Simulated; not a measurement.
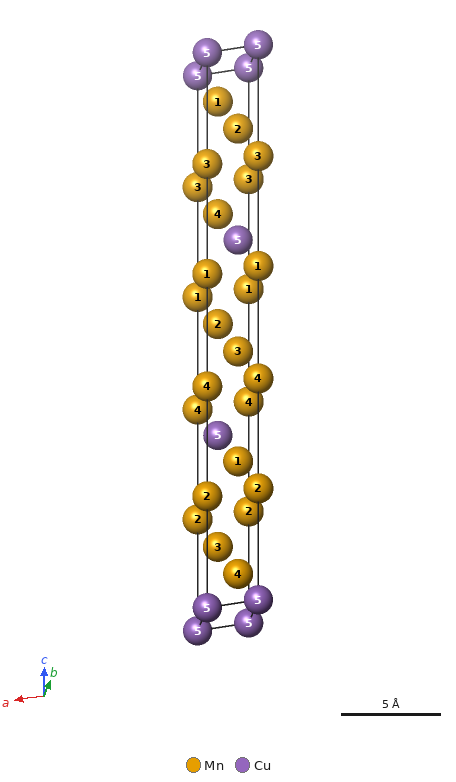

**Figure 1.** The structure (spheres-only view of the cell 3 times as large as that of the calculation, set on its symmetry axes, seen at an oblique angle; atoms are numbered from 1 in the order of the input). An atom can appear more than once, as a periodic image.

# Single-point calculation, with input and output: Mn₄Cu (part 1 of 2)

The run: single-point calculation of Mn₄Cu (5 atoms in the cell). Method and program: DFT r2SCAN, scalar-relativistic, plane waves, PAW, spin-polarised.

The structure derives from a Materials Project entry. Figures and captions count atoms from 1; the log counts them from 0 in places.

## Input
```yaml
crystal:
  lattice:
    - [1.3845412562, 0.799365267, 10.4673227568]
    - [-1.3845412562, 0.799365267, 10.4673227568]
    - [0.0, -1.598730534, 10.4673227568]
  atoms:
    - { symbol: Mn, position: [0.6013396703, 0.6013396703, 0.6013396703], spin: -4.07 }
    - { symbol: Mn, position: [0.2006998929, 0.2006998929, 0.2006998929], spin: 3.75 }
    - { symbol: Mn, position: [0.7993001071, 0.7993001071, 0.7993001071], spin: 3.75 }
    - { symbol: Mn, position: [0.3986603297, 0.3986603297, 0.3986603297], spin: -4.07 }
    - { symbol: Cu, position: [0.0, 0.0, 0.0], spin: -0.12 }
basis:
  ecutwfc: 500
kpoints:
  mp_grid: { grid: [12, 12, 12] }
hamiltonian:
  xc: r2scan
scf:
  occupations: { method: gaussian, width: 0.15 }
output:
  forces: true
  stress: true
  eigenvalues: true
  populations: true
magnetization:
  spin_polarized: true
```

Run on 2 threads of Intel Xeon (Granite Rapids), 32 GiB of memory available, shared host.

Command:
```bash
dft run input.yaml --threads 2 --pin off --max-ram 5120MiB --backend cpu --events-out ev --progress --plain --runs-dir out
```

## Log
```
basis.fft_grid_basis auto: the FFT boxes are laid along the combinations [[1, 0, -1], [0, 1, -1], [0, 0, 1]] of the cell's own vectors, 2.769, 2.769 and 10.589 Å long. The dense box has 24×24×80 points. Along the cell's own vectors, as sized, it would have 80×80×80, 11.11 times as many. Of the 12 symmetry operations that the crystal satisfies within crystal.symmetry.tolerance (time reversal apart; of a slab, those that keep its plane) the dense box along the cell's own vectors carries 12, and the one as laid loses 8 of those. basis.fft_grid_basis: typed keeps the cell's own vectors: state it where this run's energies or levels are differenced outside the engine with another run's, or held beside a run that keeps those vectors.
Engine: dft, x86_64-unknown-linux-gnu
Pseudopotentials: kind: paw
Pseudopotential: Mn, paw, valence charge 15, recommended cutoff 500 eV (meta_gga), Mn.paw
Pseudopotential: Cu, paw, valence charge 19, recommended cutoff 500 eV (meta_gga), Cu.paw
Functional definition: r2SCAN
  parameter k0 = 0.174
  parameter k1 = 0.065
  parameter a1 = 4.9479
  exchange = r2scan_x(k0 = k0, k1 = k1, a1 = a1)
  correlation = r2scan_c
Crystal: 5 atoms, lattice volume = 69.509 Å³
Basis set: ecut = 500 eV, 1731 PW (Γ), FFT grids on a1−a3, a2−a3, a3, exchange–correlation on 96×96×320 points (64 copies of the dense FFT grid, shifted against one another)
Bands: 57, of which v1, the nominal top of the filled ones, is band 40 counted from 1 (39 counted from 0)
Symmetry: 12 space group operations
Space group: R-3m (ITA 166), of the structure as read, at distance tolerance 4.1e-5 Å
Magnetic group: BNS 166.97 (UNI 1327), of the structure as read, at distance tolerance 4.1e-5 Å
k-points: 189 of 1728
Non-local potential: Mn, projectors of the file, l = 0: 3, l = 1: 2, l = 2: 3, l = 3: 1
Non-local potential: Cu, projectors of the file, l = 0: 3, l = 1: 2, l = 2: 3, l = 3: 1
PAW form: soft (Blöchl's): semilocal exchange-correlation on the pseudo side does not see the compensation charge
PAW frozen core: Mn, regenerated for the run's functional (the file was generated under x = pbe(κ = 0.804, μ = 0.2195149727645171), c = pbe(β = 0.06672455060314922))
PAW frozen core: Cu, regenerated for the run's functional (the file was generated under x = pbe(κ = 0.804, μ = 0.2195149727645171), c = pbe(β = 0.06672455060314922))
PAW one-centre angular grid: Mn, 590 points (default); XC on 160 Gauss nodes
PAW one-centre angular grid: Cu, 590 points (default); XC on 160 Gauss nodes
Initial density: superposition of atomic densities (chi_scale 0.1, normalization cell)
Starting moments: Σ|m| = 15.76 μB on 5 of 5 sites
Initial wavefunctions: pseudopotential atomic-orbital guess
Functional: x = r2scan, c = r2scan; τ floored in thin density (d = 2e-4 eV/Å³)
SCF iter   1: F=—  HF=-22246.657367 eV  |F-HF|=—  |Δ(HF+E_count)|=         —  Δρ=1.69e-1 (↑1.69e-1 ↓1.26e-1)  dr2=8.53e1  dr2_τ=7.00e-2  dr2_m=4.21e-1  M=-1.047 μB ∫|m|=14.766 μB  β_m=0.79  ethr=3.10e-3  ⟨swp⟩=4.9  Hψ=70615  notcnv=0  defer=370
Mixer restart at iter 1: flushing history
preconditioner: auto → Kerker (q_TF=auto, 2.787 Å⁻¹)  [metal: Δε(μ)=0.001 eV  Ē_g=8.129 eV  σ=0.150 eV  W_gap=0.00  n_scr=26 (ndim 8)  ℏωp=27.8 eV  f_vac=0.000  D(μ)=5.99/eV (n_scr^D=72)]
spin=Collinear: Kerker preconditioning applied to the charge; magnetization (m = ρ↑ − ρ↓) channel mixes plain (no charge-response kernel on spin).
SCF iter   2: F=—  HF=-22248.229178 eV  |F-HF|=—  |Δ(HF+E_count)|=    1.57e0  Δρ=8.00e-2 (↑8.00e-2 ↓5.56e-2)  dr2=6.29e0  dr2_τ=3.10e-2  dr2_m=1.46e-1  M=-0.841 μB ∫|m|=14.853 μB  β_m=1.00  ethr=3.10e-3  ⟨swp⟩=3.0  Hψ=52706  notcnv=0  defer=2925  κ⁻¹=1.0e0(r=1)
SCF iter   3: F=—  HF=-22246.071103 eV  |F-HF|=—  |Δ(HF+E_count)|=    2.16e0  Δρ=1.66e-2 (↑1.66e-2 ↓1.20e-2)  dr2=2.26e0  dr2_τ=3.45e-3  dr2_m=5.70e-2  M=-1.033 μB ∫|m|=15.107 μB  β_m=0.97  ethr=3.10e-3  ⟨swp⟩=2.6  Hψ=44502  notcnv=0  defer=3039  κ⁻¹=4.0e-3(r=2)
SCF iter   4: F=—  HF=-22246.506831 eV  |F-HF|=—  |Δ(HF+E_count)|=   4.36e-1  Δρ=2.57e-2 (↑2.57e-2 ↓2.08e-2)  dr2=4.12e0  dr2_τ=3.82e-3  dr2_m=6.88e-3  M=-1.083 μB ∫|m|=15.296 μB  β_m=1.00  ethr=2.87e-3  ⟨swp⟩=2.0  Hψ=32066  notcnv=0  defer=3004  κ⁻¹=1.6e-3(r=3)
SCF iter   5: F=—  HF=-22246.603369 eV  |F-HF|=—  |Δ(HF+E_count)|=   9.65e-2  Δρ=1.58e-2 (↑1.40e-2 ↓1.58e-2)  dr2=2.06e0  dr2_τ=3.12e-3  dr2_m=7.62e-3  M=-1.037 μB ∫|m|=15.308 μB  β_m=1.00  ethr=2.87e-3  ⟨swp⟩=2.0  Hψ=24828  notcnv=0  defer=3004  κ⁻¹=1.0e-4(r=4)
SCF iter   6: F=—  HF=-22246.539947 eV  |F-HF|=—  |Δ(HF+E_count)|=   6.34e-2  Δρ=7.59e-3 (↑4.88e-3 ↓7.59e-3)  dr2=5.90e-2  dr2_τ=4.85e-4  dr2_m=1.72e-2  M=-0.882 μB ∫|m|=15.212 μB  β_m=1.00  ethr=2.61e-3  ⟨swp⟩=2.1  Hψ=28232  notcnv=0  defer=3021  κ⁻¹=2.2e-5(r=5)
SCF iter   7: F=—  HF=-22246.535801 eV  |F-HF|=—  |Δ(HF+E_count)|=         —  Δρ=7.05e-3 (↑6.29e-3 ↓7.05e-3)  dr2=1.02e-1  dr2_τ=5.09e-4  dr2_m=1.45e-3  M=-0.786 μB ∫|m|=15.200 μB  β_m=1.00  ethr=7.47e-5  ⟨swp⟩=2.0  Hψ=32510  notcnv=0  defer=3020
Mixer restart at iter 7: flushing history
SCF iter   8: F=—  HF=-22246.569666 eV  |F-HF|=—  |Δ(HF+E_count)|=   3.39e-2  Δρ=3.83e-3 (↑3.47e-3 ↓3.83e-3)  dr2=3.79e-2  dr2_τ=3.22e-4  dr2_m=1.08e-4  M=-0.782 μB ∫|m|=15.197 μB  β_m=1.00  ethr=7.47e-5  ⟨swp⟩=1.7  Hψ=25169  notcnv=0  defer=2988  κ⁻¹=1.0e0(r=1)
SCF iter   9: F=—  HF=-22246.605452 eV  |F-HF|=—  |Δ(HF+E_count)|=   3.58e-2  Δρ=2.51e-3 (↑2.51e-3 ↓1.95e-3)  dr2=2.56e-2  dr2_τ=7.16e-5  dr2_m=1.67e-4  M=-0.775 μB ∫|m|=15.182 μB  β_m=1.00  ethr=4.79e-5  ⟨swp⟩=2.0  Hψ=37033  notcnv=0  defer=2996  κ⁻¹=8.9e-2(r=2)
SCF iter  10: F=—  HF=-22246.608851 eV  |F-HF|=—  |Δ(HF+E_count)|=   3.40e-3  Δρ=2.09e-3 (↑2.09e-3 ↓1.74e-3)  dr2=2.13e-2  dr2_τ=5.73e-5  dr2_m=1.05e-4  M=-0.775 μB ∫|m|=15.180 μB  β_m=1.00  ethr=3.24e-5  ⟨swp⟩=1.0  Hψ=21754  notcnv=0  defer=2996  κ⁻¹=2.0e-3(r=3)
SCF iter  11: F=—  HF=-22246.620363 eV  |F-HF|=—  |Δ(HF+E_count)|=   1.15e-2  Δρ=5.90e-4 (↑5.58e-4 ↓5.90e-4)  dr2=2.38e-3  dr2_τ=7.88e-6  dr2_m=1.05e-5  M=-0.788 μB ∫|m|=15.184 μB  β_m=1.00  ethr=2.69e-5  ⟨swp⟩=2.0  Hψ=25917  notcnv=0  defer=2996  κ⁻¹=4.8e-4(r=4)
SCF iter  12: F=—  HF=-22246.621492 eV  |F-HF|=—  |Δ(HF+E_count)|=   1.13e-3  Δρ=2.69e-4 (↑2.69e-4 ↓2.02e-4)  dr2=1.24e-4  dr2_τ=1.89e-6  dr2_m=3.61e-6  M=-0.795 μB ∫|m|=15.192 μB  β_m=1.00  ethr=3.02e-6  ⟨swp⟩=2.0  Hψ=32266  notcnv=0  defer=2988  κ⁻¹=1.7e-4(r=5)
SCF iter  13: F=—  HF=-22246.621611 eV  |F-HF|=—  |Δ(HF+E_count)|=   1.19e-4  Δρ=2.13e-4 (↑2.13e-4 ↓1.88e-4)  dr2=6.72e-5  dr2_τ=6.00e-7  dr2_m=1.79e-6  M=-0.797 μB ∫|m|=15.195 μB  β_m=1.00  ethr=1.57e-7  ⟨swp⟩=2.0  Hψ=29572  notcnv=0  defer=2984  κ⁻¹=1.5e-4(r=6)
SCF iter  14: F=—  HF=-22246.621672 eV  |F-HF|=—  |Δ(HF+E_count)|=   6.09e-5  Δρ=1.58e-4 (↑1.58e-4 ↓1.24e-4)  dr2=4.49e-5  dr2_τ=2.42e-7  dr2_m=1.94e-6  M=-0.799 μB ∫|m|=15.194 μB  β_m=1.00  ethr=8.50e-8  ⟨swp⟩=2.0  Hψ=32207  notcnv=0  defer=2984  κ⁻¹=7.1e-5(r=7)
SCF iter  15: F=—  HF=-22246.621692 eV  |F-HF|=—  |Δ(HF+E_count)|=   1.96e-5  Δρ=8.99e-5 (↑8.99e-5 ↓5.49e-5)  dr2=1.43e-5  dr2_τ=5.09e-8  dr2_m=2.75e-7  M=-0.800 μB ∫|m|=15.194 μB  β_m=1.00  ethr=5.68e-8  ⟨swp⟩=1.8  Hψ=25712  notcnv=0  defer=2984  κ⁻¹=1.3e-5(r=8)
SCF iter  16: F=—  HF=-22246.621699 eV  |F-HF|=—  |Δ(HF+E_count)|=   7.73e-6  Δρ=3.20e-5 (↑3.20e-5 ↓2.66e-5)  dr2=2.78e-6  dr2_τ=1.08e-8  dr2_m=3.89e-8  M=-0.801 μB ∫|m|=15.194 μB  β_m=1.00  ethr=1.81e-8  ⟨swp⟩=1.7  Hψ=24662  notcnv=0  defer=2984  κ⁻¹=4.5e-5(r=8)
SCF iter  17: F=—  HF=-22246.621701 eV  |F-HF|=—  |Δ(HF+E_count)|=   1.79e-6  Δρ=4.26e-5 (↑4.26e-5 ↓3.19e-5)  dr2=2.11e-6  dr2_τ=7.36e-9  dr2_m=2.69e-8  M=-0.801 μB ∫|m|=15.194 μB  β_m=1.00  ethr=3.52e-9  ⟨swp⟩=2.0  Hψ=30427  notcnv=0  defer=2984  κ⁻¹=4.5e-6(r=8)
SCF iter  18: F=—  HF=-22246.621702 eV  |F-HF|=—  |Δ(HF+E_count)|=   6.82e-7  Δρ=1.44e-5 (↑1.44e-5 ↓8.98e-6)  dr2=5.67e-7  dr2_τ=1.32e-9  dr2_m=8.34e-9  M=-0.801 μB ∫|m|=15.194 μB  β_m=1.00  ethr=2.68e-9  ⟨swp⟩=2.0  Hψ=36416  notcnv=0  defer=2984  κ⁻¹=1.3e-6(r=8)
SCF iter  19: F=—  HF=-22246.621702 eV  |F-HF|=—  |Δ(HF+E_count)|=   4.49e-8  Δρ=5.53e-6 (↑5.53e-6 ↓4.42e-6)  dr2=4.36e-8  dr2_τ=3.48e-10  dr2_m=1.66e-9  M=-0.801 μB ∫|m|=15.194 μB  β_m=1.00  ethr=7.18e-10  ⟨swp⟩=2.0  Hψ=26826  notcnv=0  defer=2984  κ⁻¹=3.6e-6(r=8)
SCF iter  20: F=—  HF=-22246.621702 eV  |F-HF|=—  |Δ(HF+E_count)|=   9.58e-9  Δρ=5.04e-6 (↑5.04e-6 ↓4.28e-6)  dr2=2.52e-8  dr2_τ=1.44e-10  dr2_m=2.73e-10  M=-0.801 μB ∫|m|=15.194 μB  β_m=1.00  ethr=5.52e-11  ⟨swp⟩=2.0  Hψ=30892  notcnv=0  defer=2984  κ⁻¹=1.9e-5(r=8)
SCF iter  21: F=-22246.621702 eV  HF=-22246.621702 eV  |F-HF|=2.92e-8  |Δ(HF+E_count)|=   2.93e-8  Δρ=3.01e-6 (↑3.01e-6 ↓2.58e-6)  dr2=3.74e-8  dr2_τ=1.03e-10  dr2_m=2.57e-10  M=-0.801 μB ∫|m|=15.194 μB  ethr=3.19e-11  ⟨swp⟩=9.0  Hψ=106365  notcnv=0
SCF 1 converged in 21 iterations: F = -22246.621702 eV  dr2 = 3.74e-8
  greatest PAW one-centre occupation: 1.003 electrons in one spin orbital (limit 2), on the Mn atom at site 3 (counted from 0), in its partial waves of l = 1
Initial density: read from a saved state, or passed on in memory by an earlier SCF of this step, an earlier step, the calling program or the single point that the run made first
Starting moments: Σ|m| = 15.76 μB on 5 of 5 sites; this step starts from the density that it was given
Initial wavefunctions: those read from a saved state, or passed on in memory by an earlier step or the calling program
iter 1 solved again at ethr=4.74e-11 eV; its pass at ethr=1.27e-6 eV (dr2=3.74e-8 eV) is discarded
```

Timing: the r2SCAN single point behind this (5 atoms in its input) took 1.9 min of wall time on 2 threads of Intel Xeon 6975P-C (Granite Rapids). The machine was shared with other jobs. The program was a development build.
